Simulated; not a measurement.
System: Mg2CdS3, space group I4/mmm, 6 atoms in the cell.

Space group I4/mmm (No. 139). a = 3.770 Å, b = 3.770 Å, c = 16.017 Å, α = 90.00°, β = 90.00°, γ = 90.00°
| atom | site | symmetry | x | y | z |
| --- | --- | --- | --- | --- | --- |
| Mg | 4e | 4mm | 0.5000 | 0.5000 | 0.1674 |
| Cd | 2a | 4/mmm | 0.0000 | 0.0000 | 0.0000 |
| S | 4e | 4mm | 0.0000 | 0.0000 | 0.1702 |
| S | 2b | 4/mmm | 0.5000 | 0.5000 | 0.0000 |

Computed with an electronic-structure code: DFT PBE, scalar-relativistic, plane waves, PAW, no spin polarisation, 10×10×10 k mesh, 420 eV cutoff.

Predict the main features of the band structure and density of states. The path is Γ–X–P–N–Γ–M–S|S0–Γ|X–R|G–M.

The bands leave a gap. The gap along this path is 1.25 eV and indirect, from the valence-band top at N to the conduction-band bottom at X; the smallest direct gap is 2.13 eV, between Γ and M. The top valence level at N is a single band, not degenerate (spin aside). The top valence band spans 2.3 eV and the lowest conduction band 3.1 eV. The direct gaps are 3.67 eV at P, 2.14 eV at M and 2.16 eV at Γ.

The structure is an invented one, so it need not be a known or stable phase.

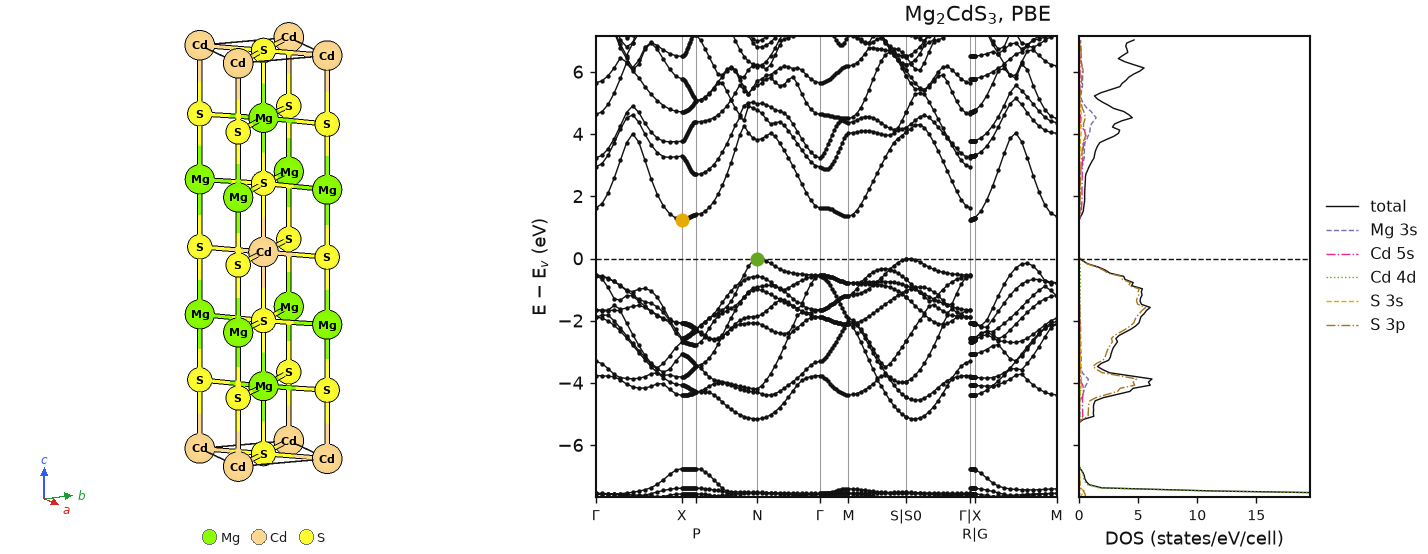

Band structure and density of states, beside the structure. Energies are counted from the top of the valence band. The partial curves are projected on Löwdin-orthogonalised atomic shells; they sum to less than the total at higher energies, where shells without a projector contribute.

Cost: the PBE single point behind this (6 atoms in its input) took 5.7 min (wall time) on one thread of AMD EPYC 7R43 (Zen 3), with a peak memory of 1 GiB. The command was `dft run input.yaml --threads 1 --pin off --max-ram 2560MiB --backend cpu --events-out ev --progress --plain --runs-dir out`. The host was shared, so the time is rough. The program was a development build.
